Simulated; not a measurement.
## Electronic structure of GaAs in real space

```yaml
crystal:
  lattice:
    - [3.99359, 0.00000, 0.00000]
    - [-1.99680, 3.45855, 0.00000]
    - [0.00000, 0.00000, 6.58611]
  atoms:
    - { symbol: As, position: [0.66667, 0.33333, 0.87402] }
    - { symbol: As, position: [0.33333, 0.66667, 0.37402] }
    - { symbol: Ga, position: [0.66667, 0.33333, 0.49998] }
    - { symbol: Ga, position: [0.33333, 0.66667, 0.99998] }
```

Space group P6₃mc; a structure from a database of computed crystals, not necessarily the ambient phase.

The calculation used Kohn-Sham DFT of a periodic cell, BHLYP, built-in PAW.

Core electrons are frozen (PAW), and the valence fields are smoothed inside the atomic spheres.

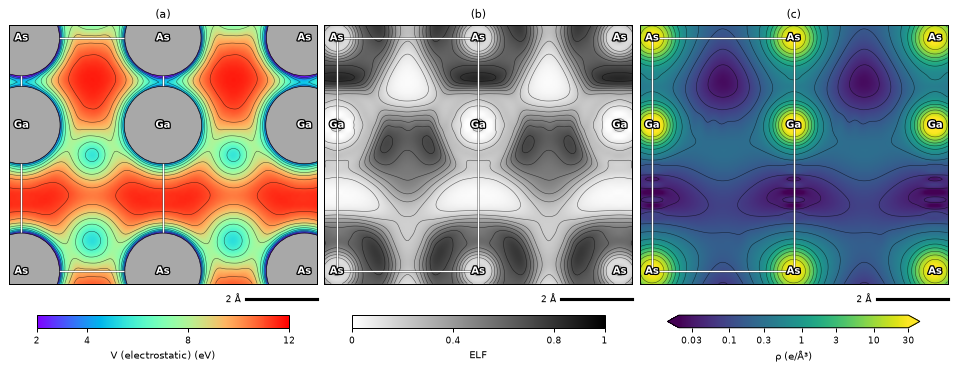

Figure 1. (a) electrostatic potential (local pseudopotential plus Hartree) felt by an electron; (b) ELF; (c) valence electron density on the (010) plane of the conventional cell. Grey discs cover the atomic cores in the potential map.

Q: Interpret the plot.

A: Atoms in the plane: As and Ga. Ga–As (2.46 Å): the density is about 0.52 e/Å³ at the midpoint, with its minimum of 0.44 e/Å³ about 1.1 Å from Ga; the ELF peaks at about 0.85 between the atoms; a shared electron pair. The density dies away to nearly zero in the voids. Outside the cores the potential energy rises away from the atoms and is highest about 2.3 Å from the nearest atoms; its zero is arbitrary.

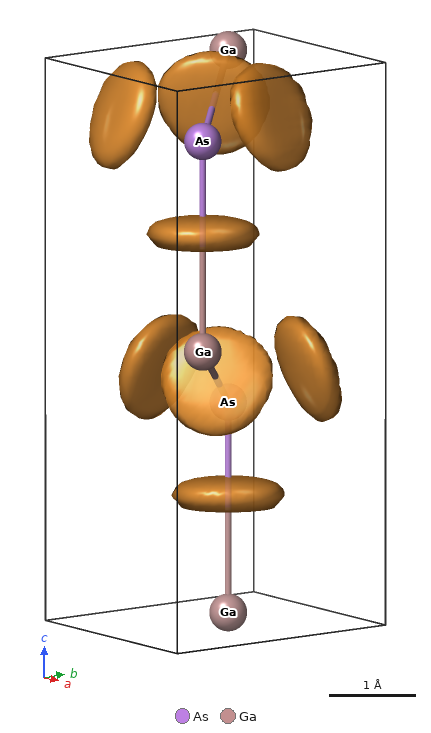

Figure 2. Isosurface of the electron localisation function at 0.75 (orange), seen slightly off an axis. Only the valence region is drawn (cores and ρ < 0.01 e/Å³ removed). Sticks mark near contacts.

Q: Describe the localisation domains.

A: At this value the surface marks out eight regions between bonded As–Ga atoms (shared pairs), counted in one cell of 4 atoms. Any copies at cell faces, edges or corners count once. Profiles from the grid: Ga–As (2.45 Å): the ELF peaks at about 0.85 between the atoms, as expected for a shared electron pair.

Q: Metal or insulator at this level of theory?

A: It is gapped, with a Kohn–Sham gap of 3.5 eV on the k-point mesh, an upper bound to the gap of this method.

The BHLYP band structure behind this (4 atoms in its input) took 6.5 min (wall time) on 2 threads of Arm Neoverse V2, with a peak memory of 1.5 GiB. The command was `dft run input.yaml --threads 2 --pin off --max-ram 5632MiB --backend cpu --events-out ev --progress --plain --runs-dir out`. The host was shared, so the time is rough. The program was a development build.
